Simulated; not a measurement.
# ScPt: single-point calculation

ScPt (P4/mmm, 2 atoms in the cell), computed with DFT r2SCAN, scalar-relativistic, plane waves, PAW, no spin polarisation.

The structure derives from an entry of the Crystallography Open Database. It belongs to a series of runs on one base structure; here: strain +0.025 along x and y, +0.050 along z, atoms carried along. Figures and captions count atoms from 1; the log counts them from 0 in places.

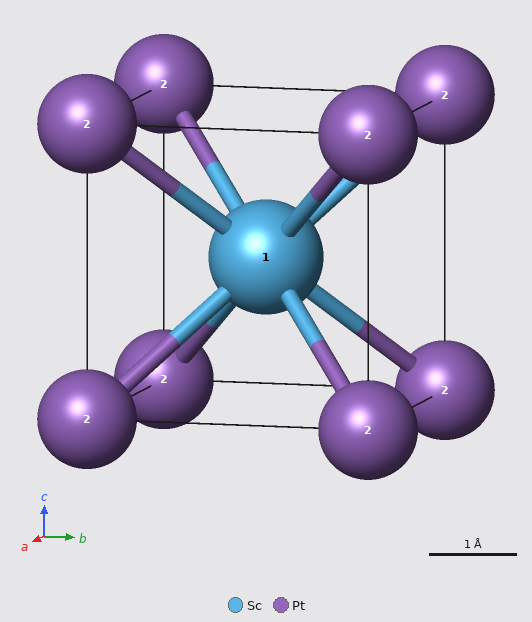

Fig. 1: The input geometry (ball-and-stick view of the cell of the calculation, seen slightly off an axis; atoms are numbered from 1 in the order of the input). An atom can appear more than once, as a periodic image.

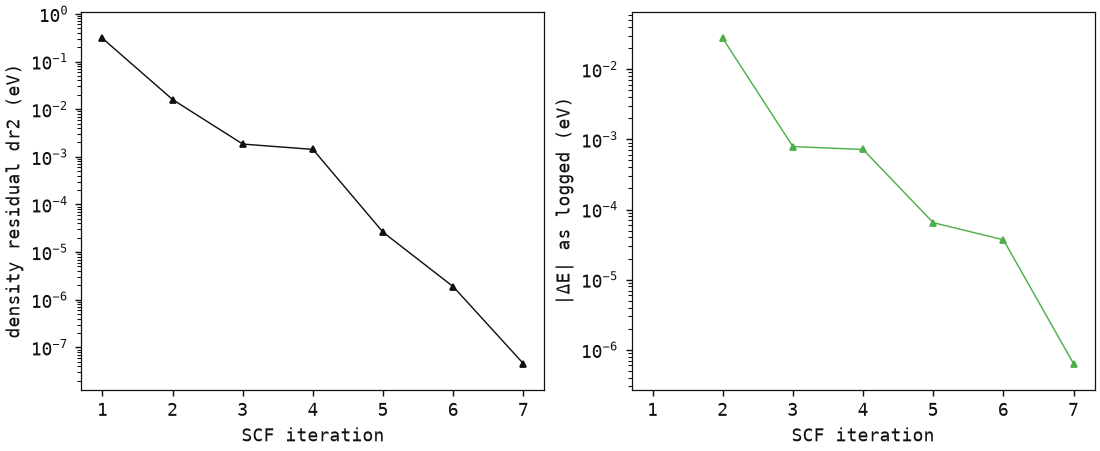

Fig. 2: Convergence of the self-consistent field: density residual dr2 and size of the energy change against the SCF iteration. The residual falls at every step.

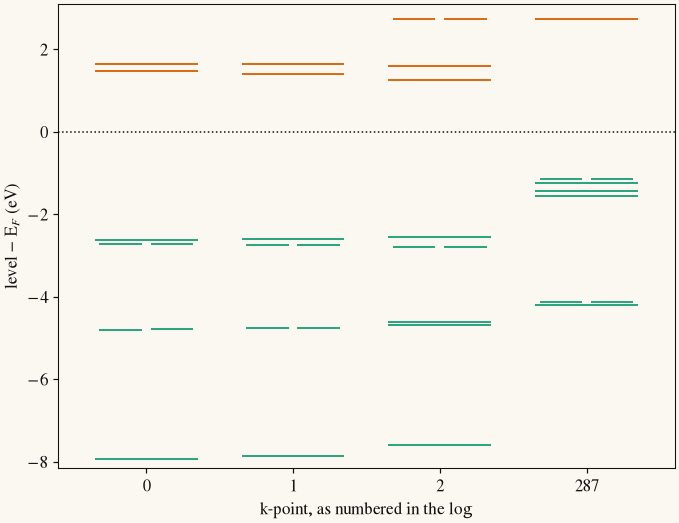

Fig. 3: Kohn–Sham levels near the Fermi level (dotted) at the few k-points that the log prints; levels within 0.02 eV of each other stand side by side. The system is metallic on the full mesh.

These pictures come from the run below.

**Input**
```yaml
crystal:
  lattice:
    - [3.35175, 0.0, 0.0]
    - [0.0, 3.35175, 0.0]
    - [0.0, 0.0, 3.4335]
  atoms:
    - { symbol: Sc, position: [0.5, 0.5, 0.5] }
    - { symbol: Pt, position: [0.0, 0.0, 0.0] }
basis:
  ecutwfc: 500
kpoints:
  mp_grid: { grid: [14, 14, 14] }
hamiltonian:
  xc: r2scan
scf:
  occupations: { method: gaussian, width: 0.15 }
output:
  forces: true
  stress: true
  eigenvalues: true
```

Command:
```bash
dft run input.yaml --threads 1 --pin off --max-ram 2560MiB --backend cpu --events-out ev --progress --plain --runs-dir out
```

**The program's output**
```
Engine: dft, x86_64-unknown-linux-gnu
Pseudopotentials: kind: paw
Pseudopotential: Sc, paw, valence charge 11, recommended cutoff 500 eV (meta_gga), Sc.paw
Pseudopotential: Pt, paw, valence charge 18, recommended cutoff 500 eV (meta_gga), Pt.paw
Functional definition: r2SCAN
  parameter k0 = 0.174
  parameter k1 = 0.065
  parameter a1 = 4.9479
  exchange = r2scan_x(k0 = k0, k1 = k1, a1 = a1)
  correlation = r2scan_c
Crystal: 2 atoms, lattice volume = 38.573 Å³
Basis set: ecut = 500 eV, 973 PW (Γ), exchange–correlation on 100×100×108 points (64 copies of the dense FFT grid, shifted against one another)
Bands: 19, of which v1, the nominal top of the filled ones, is band 15 counted from 1 (14 counted from 0)
Symmetry: 16 space group operations
Space group: P4/mmm (ITA 123), of the structure as read, at distance tolerance 3.4e-5 Å
k-points: 288 of 2744
Non-local potential: Sc, projectors of the file, l = 0: 3, l = 1: 2, l = 2: 3, l = 3: 1
Non-local potential: Pt, projectors of the file, l = 0: 3, l = 1: 2, l = 2: 2, l = 3: 1
PAW form: soft (Blöchl's): semilocal exchange-correlation on the pseudo side does not see the compensation charge
PAW frozen core: Sc, regenerated for the run's functional (the file was generated under x = pbe(κ = 0.804, μ = 0.2195149727645171), c = pbe(β = 0.06672455060314922))
PAW frozen core: Pt, regenerated for the run's functional (the file was generated under x = pbe(κ = 0.804, μ = 0.2195149727645171), c = pbe(β = 0.06672455060314922))
PAW one-centre angular grid: Sc, 590 points (default); XC on 160 Gauss nodes
PAW one-centre angular grid: Pt, 590 points (default); XC on 160 Gauss nodes
Initial density: superposition of atomic densities (neutral atoms: chi_scale 0, normalization atom), corrected by the library's trained network
Initial wavefunctions: pseudopotential atomic-orbital guess
Functional: x = r2scan, c = r2scan; τ floored in thin density (d = 2e-4 eV/Å³)
SCF iter   1: F=—  HF=-14679.923996 eV  |F-HF|=—  |Δ(HF+E_count)|=         —  Δρ=2.07e-2  dr2=3.07e-1  dr2_τ=2.36e-2  ethr=1.77e-3  ⟨swp⟩=4.7  Hψ=21516  notcnv=0
preconditioner: auto → none  [metal: Δε(μ)=0.018 eV  Ē_g=5.768 eV  σ=0.150 eV  W_gap=0.07  n_scr=6 (ndim 8)  ℏωp=21.6 eV  f_vac=0.000  D(μ)=1.11/eV (n_scr^D=6)  sad-step TF]
SCF iter   2: F=—  HF=-14679.896389 eV  |F-HF|=—  |Δ(HF+E_count)|=   2.76e-2  Δρ=5.34e-3  dr2=1.59e-2  dr2_τ=9.12e-3  ethr=1.06e-3  ⟨swp⟩=2.0  Hψ=8911  notcnv=0  defer=75
SCF iter   3: F=—  HF=-14679.897178 eV  |F-HF|=—  |Δ(HF+E_count)|=   7.89e-4  Δρ=2.56e-3  dr2=1.85e-3  dr2_τ=3.21e-4  ethr=5.48e-5  ⟨swp⟩=2.0  Hψ=8861  notcnv=0  defer=75
SCF iter   4: F=—  HF=-14679.897895 eV  |F-HF|=—  |Δ(HF+E_count)|=   7.17e-4  Δρ=1.81e-3  dr2=1.43e-3  dr2_τ=1.04e-4  ethr=6.40e-6  ⟨swp⟩=2.5  Hψ=8488  notcnv=0  defer=75
SCF iter   5: F=—  HF=-14679.897830 eV  |F-HF|=—  |Δ(HF+E_count)|=   6.49e-5  Δρ=3.37e-4  dr2=2.61e-5  dr2_τ=2.70e-6  ethr=4.93e-6  ⟨swp⟩=2.3  Hψ=7644  notcnv=0  defer=75
SCF iter   6: F=—  HF=-14679.897867 eV  |F-HF|=—  |Δ(HF+E_count)|=   3.70e-5  Δρ=6.46e-5  dr2=1.88e-6  dr2_τ=1.26e-7  ethr=8.99e-8  ⟨swp⟩=2.7  Hψ=9405  notcnv=0  defer=75
SCF iter   7: F=-14679.897868 eV  HF=-14679.897868 eV  |F-HF|=9.42e-9  |Δ(HF+E_count)|=   6.34e-7  Δρ=9.41e-6  dr2=4.56e-8  dr2_τ=1.98e-9  ethr=3.45e-10  ⟨swp⟩=4.1  Hψ=22608  notcnv=0
SCF 1 converged in 7 iterations: F = -14679.897868 eV  dr2 = 4.56e-8
  greatest PAW one-centre occupation: 1.000 electrons in one spin orbital (limit 2), on the Pt atom at site 1 (counted from 0), in its partial waves of l = 0
SCF converged after 7 iterations
Free energy (F): -14679.897868 eV
Harris-Foulkes:  -14679.897868 eV  (|F-HF|=9.42e-9)
Internal energy: -14679.885038 eV  (E = F + TS)
E sigma→0 (E₀):  -14679.891453 eV
Entropy (-TS):   -0.012830 eV (-6.415 meV/atom)
Fermi energy:    15.181760 eV
--- Per-component energies (eV) ---
  E_band       = -412.891762
  E_kinetic    = 897.295359
  E_local      = -2669.412218  (includes V_loc(G=0)·N_el)
  E_nonlocal   = 280.509562
  E_hartree    = 973.540531
  E_xc         = -351.121525
  E_vxc        = -481.214397  (∫ρ·V_xc dr)
  E_paw        = -10443.152755  (= ΣΔE_a)
  E_vpaw       = -418.827116  (= ΣTr[D̂ρ^β])
  E_aug_tail   = 0.000154  (compensation charges beyond the density's cutoff)
  E_vtau       = 31.669816  (kinetic-family band-sum trace: ∫τ·v_τ [+ j·A + Jᵃ·Aᵃ] dr)
  E_ewald      = -3367.074158
  E_core_change = -0.469986  (= ΣΔE_core)
  E_smearing   = -0.012830  (= −TS)
  E_closure    = -0.000000  (closes the sum)
  Σ components = -14679.897868   (vs F -14679.897868, Δ=0.00e0)
--- Forces (eV/Å), atoms counted from 1 ---
  atom   1  Sc     0.00000000     0.00000000     0.00000000
  atom   2  Pt    -0.00000000    -0.00000000     0.00000000
  max |Σ_I F_I| component: 9.07e-30 eV/Å
--- Stress (GPa, compression-positive) ---
       -9.871504       0.000000       0.000000
        0.000000      -9.871504       0.000000
        0.000000       0.000000     -11.947767
  P = ⅓ Tr σ = -10.5636 GPa (-105.636 kbar)
--- Band table (eV; the first three rows and the last of 288) ---
  k-point 0: bands = ["-85.2449", "-38.8468", "-38.8367", "-38.8367", "-37.1229", "-14.6586", "-14.6489", "-14.6489", "7.2365", "10.3706", "10.3850", "12.4471", "12.4471", "12.5658", "16.6494", "16.8173", "18.4396", "18.4461", "18.4461"]
  k-point 1: bands = ["-85.2449", "-38.8483", "-38.8366", "-38.8366", "-37.1219", "-14.6657", "-14.6486", "-14.6486", "7.3217", "10.4135", "10.4187", "12.4306", "12.4306", "12.5798", "16.5915", "16.8172", "18.2886", "18.2886", "18.4126"]
  k-point 2: bands = ["-85.2448", "-38.8524", "-38.8364", "-38.8364", "-37.1192", "-14.6855", "-14.6477", "-14.6477", "7.5713", "10.4958", "10.5578", "12.3851", "12.3851", "12.6194", "16.4275", "16.7846", "17.9170", "17.9170", "18.3364"]
  k-point 287: bands = ["-85.2431", "-38.8640", "-38.8626", "-38.8626", "-37.0847", "-14.7843", "-14.7843", "-14.7571", "10.9870", "11.0450", "11.0450", "13.6179", "13.7381", "13.9342", "14.0254", "14.0254", "17.9276", "18.6592", "18.7480"]
```

**Key numbers**

```json
{"quantity": "outcome", "value": "converged"}
{"quantity": "space group (tolerance 0.01 Å)", "value": "P4/mmm (123)"}
{"quantity": "electrons treated", "value": "29"}
{"quantity": "free energy", "value": "−14679.8979 eV"}
{"quantity": "Fermi energy", "value": "15.182 eV"}
{"quantity": "gap on the k-point mesh", "value": "none (metallic)"}
{"quantity": "pressure", "value": "−10.56 GPa"}
{"quantity": "largest force (length of the vector)", "value": "under 0.001 eV/Å"}
{"quantity": "hardware", "value": "1 thread of Oxide Virtual Turin-like (Zen 5), 32 GiB of memory available, shared host"}
{"quantity": "wall time", "value": "23 s"}
{"quantity": "peak memory", "value": "0.61 GiB"}
```

**Remarks**

Spin–orbit coupling is left out, which matters for Pt. The cell is under a tension of 10.6 GPa at this level, so it is not at its equilibrium volume.
